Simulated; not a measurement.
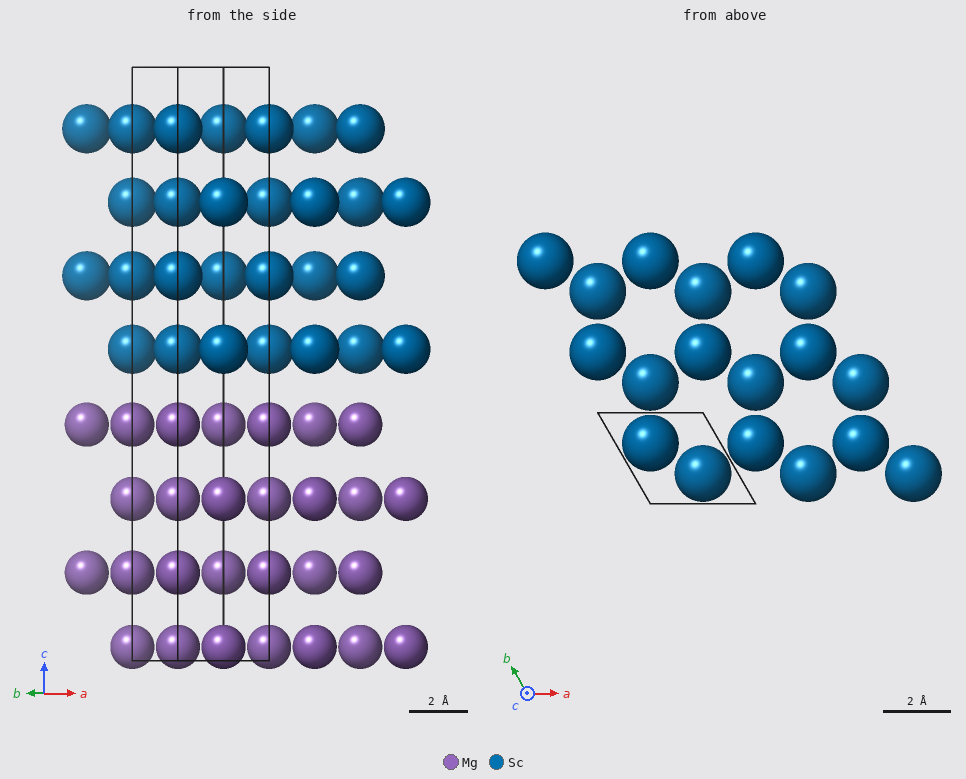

A spheres-only picture of a periodic stack of two materials, seen from the side and from above; the box is the simulation cell in a reduced setting, and 3×3 cells are drawn in the plane (a layer on the cell's face shows at both ends).

Q: Which crystals and which planes make up the interface?

A: Mg (0 0 1) (P6_3/mmc, 4 atoms) and Sc (0 0 1) (P6_3/mmc, 4 atoms).

Q: Give the in-plane cell and the period of the stack.

A: The in-plane vectors are 3.19 and 3.19 Å long, those of Mg, to which Sc is strained; the stack repeats after 20.8 Å.

The atoms and the stacking vector were relaxed with DFT PBEsol, scalar-relativistic, plane waves, PAW, the in-plane cell held. The two parents, named as they started, are listed structures, not always the stable forms, and thin layers can change their stacking on relaxation.

The PBEsol cell relaxation behind this (8 atoms in its input) took 93 s (wall time) on one thread (processor not recorded). The program was a development build.
